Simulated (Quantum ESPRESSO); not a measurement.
## Collinear magnetic orders of CrSe2 with Quantum ESPRESSO: run 2 (antiferro q=(0,0,1/2) +−)

Quantum ESPRESSO 7.5; PBE with U = 3.5 eV on Cr d (ortho-atomic projectors); plane waves with GBRV 1.5 PBE potentials, no spin-orbit coupling.

The cell is doubled to 6 atoms to hold this order. The wavevector q is in fractions of the reciprocal vectors of the crystal's primitive cell, as the cells of these inputs are built from it; moments change sign between cells as cos(2π q·R).

pw.in

```
&CONTROL
  calculation = 'scf'
  prefix = 'pwscf'
  outdir = './tmp'
  pseudo_dir = './pseudo'
  disk_io = 'nowf'
/
&SYSTEM
  ibrav = 0
  celldm(1) = 8
  nat = 6
  ntyp = 3
  ecutwfc = 40
  ecutrho = 280
  nbnd = 36
  occupations = 'smearing'
  smearing = 'fd'
  degauss = 0.00367493
  nspin = 2
  starting_magnetization(1) = 0.2143
  starting_magnetization(2) = -0.2143
  starting_magnetization(3) = 0
/
&ELECTRONS
  conv_thr = 1.2d-08
  electron_maxstep = 150
  mixing_beta = 0.3
/
ATOMIC_SPECIES
Cr1    51.9961 cr_pbe_v1.5.uspp.F.UPF
Cr2    51.9961 cr_pbe_v1.5.uspp.F.UPF
Se     78.9710 se_pbe_v1.uspp.F.UPF
CELL_PARAMETERS alat
   0.8333847648077    0.0000000000000    0.0000000000000
  -0.4166923824039    0.7217323774408    0.0000000000000
   0.0000000000000    0.0000000000000    2.7273599201999
ATOMIC_POSITIONS crystal
Cr1     0.0000000000    0.0000000000    0.0000000000
Cr2     0.0000000000    0.0000000000    0.5000000000
Se      0.6666666700    0.3333333300    0.3764255050
Se      0.6666666700    0.3333333300    0.8764255050
Se      0.3333333300    0.6666666700    0.1235744950
Se      0.3333333300    0.6666666700    0.6235744950
K_POINTS automatic
8 8 2 0 0 0
HUBBARD {ortho-atomic}
U Cr1-3d 3.5000
U Cr2-3d 3.5000
```

Launch:

```console
$ OMP_NUM_THREADS=1 mpirun -n 4 pw.x -nk 4 -in pw.in > pw.out
```

Before running it: what should come out for the spin moment in the atom's sphere?

Opposed moments of equal size cancel, so the cell has no net moment. Symmetry leaves 2 kinds of site among the 6 atoms, and equivalent atoms carry values of equal size.

Spin moment in the atom's sphere by atom:

| atom | spin moment in the atom's sphere (μB) |
| --- | --- |
| Cr1 | 3.03 |
| Cr2 | -3.03 |
| Se3 | 0.24 |
| Se4 | -0.24 |
| Se5 | -0.24 |
| Se6 | 0.24 |

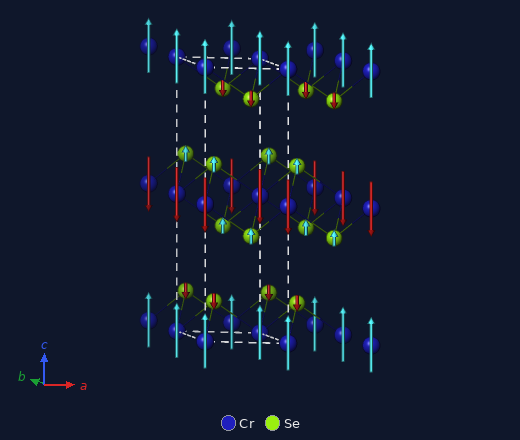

Spin moment in the atom's sphere as arrows, the longest 3.03 μB. Up and down stand for the sign. Arrows give size and sign along the axis of quantisation, drawn up and down the page. Each arrow also spans its atom, so small moments look longer than they are. The two directions have two colours. Bonds to atoms that aren't drawn are left out. 2×2×1 cells are drawn. Some periodic images of atoms are drawn too.

Numbers from this step:

```
magnetization          : 0 μB
absolute magnetization : 8.128 μB
final state            : antiferromagnetic
```

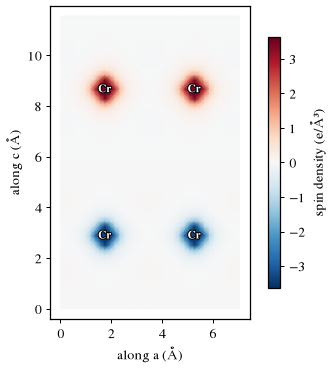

Spin density in the ac plane at fractional y = 0.000, with atoms of Cr within 0.2 Å of it. The map starts off the cell's origin, so that atoms lie inside it.

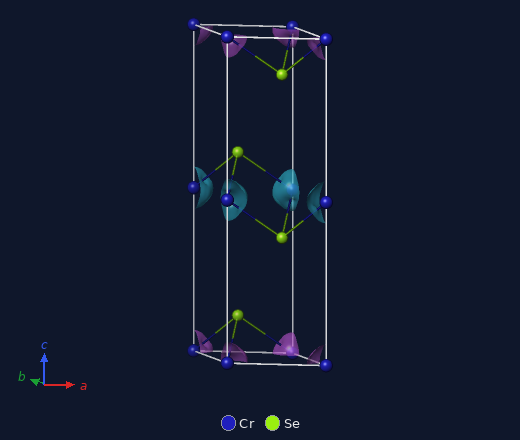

Surfaces of spin density = ±0.6 e/Å³, which hold about 50 % of the integral of its size. The two colours are the two signs. Bonds to atoms that aren't drawn are left out.

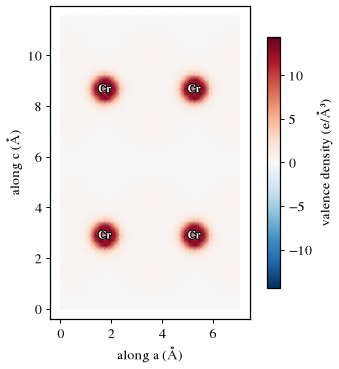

Valence density in the ac plane at fractional y = 0.000, with atoms of Cr within 0.2 Å of it. It is the smooth field of the valence electrons, not physical close to the nuclei.

Measured cost of this study's runs, whether or not they are used above (Quantum ESPRESSO's pw.x, SCF, CrSe2, cutoff 544.2 eV), all on 4 MPI ranks of Intel Xeon 6975P-C (Granite Rapids), shared host:

| level | atoms | k-mesh | wall time |
| --- | --- | --- | --- |
| PBE+U, spin-polarised | 3 | 8×8×4 | 11 s |
| PBE+U, spin-polarised | 6 | 8×8×2 | 28 s |
| PBE+U, spin-polarised | 6 | 8×4×4 | 50 s |
| PBE+U | 3 | 8×8×4 | 6.6 s |

[Logs and program files are shortened in this print: banners, set-up blocks, solver, clock and traceback lines can be left out without a mark of their own.]

[Logs are printed without paths, hosts, clocks, repeated set-up lines and the standing remarks that a program may print on its own settings, such as how far it seeks lower states.]

[Hosts, paths, dates, database ids (printed as entryN), source tags and the programs' standing remarks are cut or masked in the printed files.]

[Where a cell is said to come from a database of computed structures, the database is the Materials Project.]
